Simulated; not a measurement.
# F_N (0) in a 72-atom cell of GaN (P6_3mc), part 2 of 2

How does the lattice of GaN (P6_3mc) respond to F_N at charge 0, and which states lie at the filling edge? The model is a cell of 72 host atoms with 1 N taken out and 1 F put in.

Plane-wave PAW DFT, r2SCAN; relaxation and single points of a defect supercell.

So far: The structure; Relaxing the atoms, r2SCAN.

### Step 3. Levels and charges at this geometry

Level of this step: plane-wave PAW DFT, r2SCAN; single point of a neutral defect supercell on the structure relaxed with r2SCAN; PAW set soft_1.

Defect states can disperse in a cell of this size, so the energy is taken again at a 2×2×2 shifted mesh, on the relaxed structure. This run also reports how far each state near the gap is spread.

The sampling is now a 2×2×2 shifted mesh.

q0.point/input.yaml reads:

```yaml
crystal:
  checkpoint: "../q0.relax.run"
  host: checkpoint
basis:
  ecutwfc: 500
  xc_grid: 2
hamiltonian:
  xc: r2scan
  pseudopotentials: { kind: paw, paw: { folder: soft_1 } }
kpoints:
  mp_grid: { grid: [2, 2, 2], shift: [0.5, 0.5, 0.5] }
scf:
  occupations: { method: fermi_dirac, width: 0.01 }
  max_iter: 100
output:
  forces: true
  eigenvalues: true
  charged_corrections:
    epsilon: [5.83, 5.83, 6.02]
    static_epsilon: [10.1, 10.1, 11.19]
    defect_position: [0.555556, 0.444444, 0.437947]
  eigenstates: { localisation: true }
  populations: true
  band_densities: [{ bands: [v1, v1] }, { bands: [c1, c1] }]
  write_density: true
  write_potential: true
  volumetric_format: npy
checkpoint:
  read: "../q0.relax.run"
  write: "../q0.point.run"
  compress: false
  write_wavefunctions: false
  write_every: 100000
```

Started as:

```
$ dft run input.yaml --threads 4 --pin off --max-ram 15073MiB --backend cpu --events-out ev --progress --plain --runs-dir out
```

Numbers of over 12 decimals in the logs are rounded to 6 here.

The log of the run:

```text
[...]
crystal.checkpoint: the structure is that of <dir>, a `relax` run, at its step 17: its result, under r2scan at a charge of 0 e; 72 atoms read, 0 with a starting moment; crystal.structure_sha256 for this input is
[...]
Crystal: 72 atoms, lattice volume = 818.845 Å³
Basis set: ecut = 500 eV, 20899 PW (Γ), exchange–correlation on 144×144×160 points (8 copies of the dense FFT grid, shifted against one another)
Bands: 397, of which v1, the nominal top of the filled ones, is band 325 counted from 1 (324 counted from 0)
Symmetry: 1 space group operations
[...]
k-points: 4 of 8 (time reversal used)
[...]
Stability of the state it starts from, as read at its close in the unpolarized treatment: not read negative (Ritz values of 1 − χ₀K, real part plus size of imaginary part, from 1.1 to 1.6, by its mixing steps under no symmetry)
[...]
SCF iter   8: F=-150771.457774 eV  HF=-150771.457774 eV  |F-HF|=6.58e-9  |Δ(HF+E_count)|=   3.53e-8  Δρ=1.36e-6  dr2=1.56e-8  dr2_τ=1.48e-9  ethr=1.54e-11  ⟨swp⟩=7.0  Hψ=8385  notcnv=0
SCF 1 converged in 8 iterations: F = -150771.457774 eV  dr2 = 1.56e-8
[...]
SCF converged after 8 iterations
Free energy (F): -150771.457774 eV
[...]
Internal energy: -150771.457774 eV  (E = F + TS)
E sigma→0 (E₀):  -150771.457774 eV
Fermi energy:    11.757966 eV
[...]
--- Forces (eV/Å), atoms counted from 1 ---
  atom   1  Ga    -0.00401969     0.00265859    -0.04033889
  atom   2  Ga    -0.02362390    -0.00961572     0.01553060
  [... 23 atoms left out ...]
  atom  26  Ga     0.06980963    -0.09685661    -0.00025237
  atom  27  N     -0.01941232     0.02252355    -0.00393828
  [... 5 atoms left out ...]
  atom  33  Ga     0.00741001     0.00480833     0.01188600
  atom  34  Ga    -0.01271748     0.13379112    -0.00779447
  atom  35  F     -0.00129785    -0.08908112    -0.06516952
  atom  36  N     -0.00763884    -0.00129476    -0.02533121
  [... 6 atoms left out ...]
  atom  43  N      0.00693326     0.02611128     0.02570309
  [... 14 atoms left out ...]
  atom  58  Ga    -0.06000427    -0.00781321     0.01817404
  [... 5 atoms left out ...]
  atom  64  N      0.02774925    -0.00160804     0.03024594
  [... 2 atoms left out ...]
  atom  67  N     -0.01658200     0.01733521     0.03073847
  [... 5 atoms left out ...]
  max |Σ_I F_I| component: 2.54e-3 eV/Å
--- Band table (eV) ---
[...]
[... further k-points left out ...]
--- Löwdin populations: 72 sites ---
  site symbol       q [e]
     0     Ga     12.1442
     1     Ga     12.1457
  [... 23 atoms left out ...]
    25     Ga     12.3416
    26      N      5.7991
  [... 5 atoms left out ...]
    32     Ga     12.0651
    33     Ga     12.4993
    34      F      7.4312
    35      N      5.8172
  [... 6 atoms left out ...]
    42      N      5.7937
  [... 14 atoms left out ...]
    57     Ga     12.0937
  [... 5 atoms left out ...]
    63      N      5.8121
  [... 2 atoms left out ...]
    66      N      5.8187
  [... 5 atoms left out ...]
  spilling = 0.001748 (of n_electrons = 650.000000)
--- Band densities, each state counted as filled ---
  window                                       electrons  max residual (eV)  cut levels
  bands: [v1, v1]                               2.000000             1.5e-9           0
  bands: [c1, c1]                               2.000000             1.1e-4           0
```

Run time: 3.3 min. Hardware: 4 threads of Arm Neoverse V1, shared host; peak memory 7.2 GiB; 13 min of CPU time.

Reading the cycles: dr2 is the Hartree energy of the density residual (eV), the measure of convergence; HF is the Harris–Foulkes estimate of the energy, which meets the free energy F at convergence.

Under r2SCAN at a 2×2×2 shifted mesh the largest force component on this structure is 0.13 eV/Å, so it isn't at rest in these settings.

States next to the filling edge at the first k-point, on the run's own zero (eigenstates.tsv). The participation number counts the atoms that a state is spread over, of 72; bands count from 0.

| spin | band | energy (eV) | occupation | participation | largest share on | share |
| --- | --- | --- | --- | --- | --- | --- |
| both | 319 | 8.811 | 2.00 | 41.7 | N39 | 0.06 |
| both | 320 | 8.856 | 2.00 | 44.2 | N27 | 0.05 |
| both | 321 | 8.904 | 2.00 | 38.0 | N16 | 0.04 |
| both | 322 | 9.088 | 2.00 | 46.0 | N51 | 0.03 |
| both | 323 | 9.110 | 2.00 | 44.7 | N56 | 0.03 |
| both | 324 | 10.746 | 2.00 | 8.6 | Ga34 | 0.25 |
| both | 325 | 13.166 | 0.00 | 44.7 | Ga34 | 0.06 |
| both | 326 | 13.653 | 0.00 | 34.7 | Ga26 | 0.09 |
| both | 327 | 13.937 | 0.00 | 44.0 | Ga58 | 0.07 |
| both | 328 | 14.265 | 0.00 | 56.6 | Ga58 | 0.04 |
| both | 329 | 14.331 | 0.00 | 66.4 | Ga58 | 0.02 |

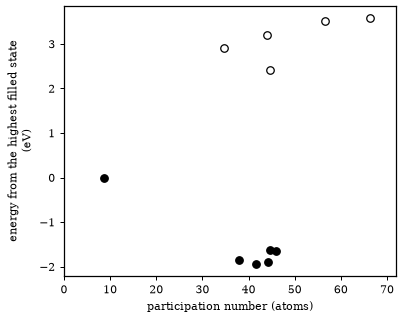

States next to the filling edge at the first k-point: energy against spread. Filled marks are occupied, open marks empty.

Under r2SCAN at the first k-point of a 2×2×2 shifted mesh, the highest filled state is spread over 9 of 72 atoms, and the lowest empty one, 2.42 eV above it, is spread over 45 of 72 atoms.

Valence electrons by atom (Löwdin), nearest atoms first, with the excess over far atoms of the same element, which can also hold differences between inequivalent host sites (the log counts sites from 0):

| atom | distance from the centre (Å) | electrons | excess |
| --- | --- | --- | --- |
| F35 | 0.96 | 7.431 | - |
| Ga34 | 1.82 | 12.499 | 0.349 |
| Ga26 | 1.84 | 12.342 | 0.192 |
| Ga58 | 2.18 | 12.094 | -0.056 |
| Ga33 | 2.31 | 12.065 | -0.085 |
| N27 | 3.10 | 5.799 | -0.022 |
| N43 | 3.10 | 5.794 | -0.027 |
| N64 | 3.18 | 5.812 | -0.009 |

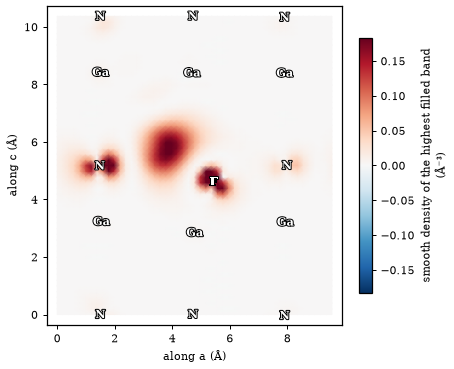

Smooth density of the highest filled band in the ac plane at fractional y = 0.444, through the centre, with atoms of Ga and N and F within 0.45 Å of it.

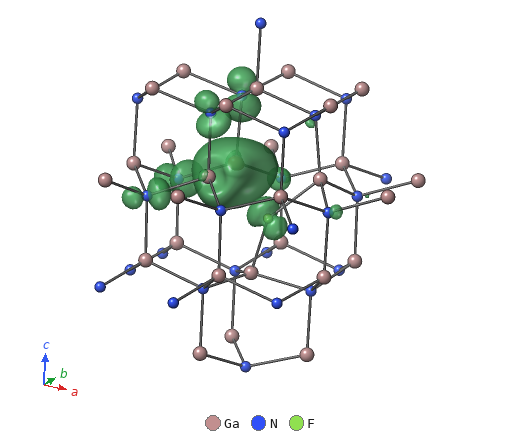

Surfaces of smooth density of the highest filled band = ±0.041 Å⁻³, which hold about 50 % of the integral of its size. The two colours are the two signs. Atoms within 5.5 Å of the centre are drawn.

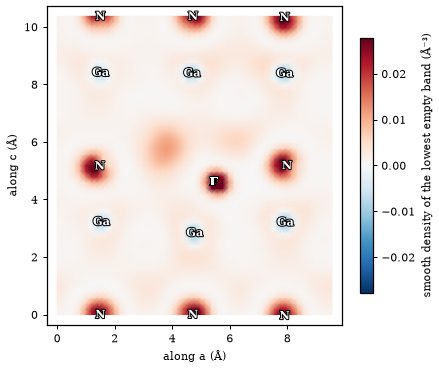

Smooth density of the lowest empty band in the ac plane at fractional y = 0.444, through the centre, with atoms of Ga and N and F within 0.45 Å of it.

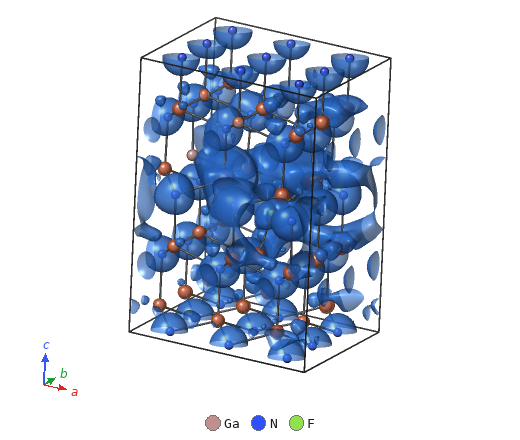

Surfaces of smooth density of the lowest empty band = ±0.0037 Å⁻³, which hold about 50 % of the integral of its size. The two colours are the two signs.

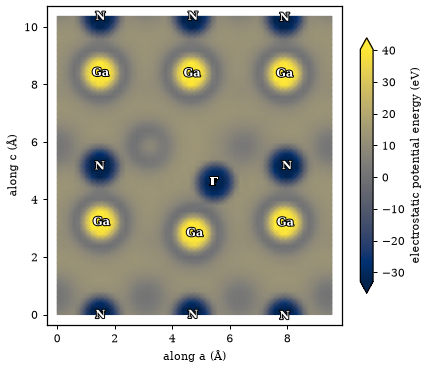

Electrostatic potential energy in the ac plane at fractional y = 0.444, through the centre, with atoms of Ga and N and F within 0.45 Å of it. With pseudopotentials it is smooth inside the atoms' cores, unlike the true potential.

From the caveats of place-levels on the r2SCAN run of this state at a 2×2×2 shifted mesh, each cut to its opening words:

- charge 0: its displacements don't fall off away from the defect: farther atoms stand 0.022 Å off the host's places

### Step 4. Summary of results

| Item | Value |
| --- | --- |
| charge | 0 |
| total moment | none, the run has no spin polarisation |
| energy gained in the first finished relaxation of this state as set up | 3.71 eV, from the randomly displaced start |
| largest displacement from the ideal sites | 0.96 Å |
| neighbours of F35 | Ga 1.92, Ga 1.95, Ga 2.25, N 2.55, N 2.55, Ga 2.75, N 2.78, Ga 2.79 Å |
| move of F35 off its site | 0.96 Å |
| highest filled state at the first k-point | spread over 9 of 72 atoms |
| lowest empty state at the first k-point | 2.42 eV above it, spread over 45 of 72 atoms |

In words: At charge 0 the cell relaxes by 3.71 eV from its start (a figure that depends in part on that start) in its first finished relaxation; after the last one (r2SCAN) atoms stand up to 0.96 Å from the ideal sites; at the first k-point the highest filled state is spread over 9 of 72 atoms and the lowest empty one lies 2.42 eV above it. place-levels (r2SCAN) holds charge 0 at 0 μB, and puts (+1/0) at 1.92 eV (no change of the lowest state) and (0/−1) at 2.80 eV (with band filling) above the valence top, with a gap of 2.35 eV. The energy fell by 3.705 eV from the randomly displaced start; against the sites as typed, F35 ends farthest off, by 0.96 Å, once the mean shift is taken out. F35 ends 0.96 Å from where it was put, so the defect's name tells the start alone. Limits: r2SCAN makes the gap too small and tends to spread out bound carriers; force components of up to 0.13 eV/Å remain in a run at the final settings.

[Logs are printed without paths, hosts, clocks, repeated set-up lines and the standing remarks that a program may print on its own settings, such as how far it seeks lower states.]

[Hosts, paths, dates, database ids (printed as entryN), source tags and the programs' standing remarks are cut or masked in the printed files.]

[A defect's name tells the site on which it was built; relaxed atoms can leave that site.]

[For some hosts the program warned that the k-mesh of the response run may be too coarse for force constants and the static dielectric constant; such warnings are not shown here.]
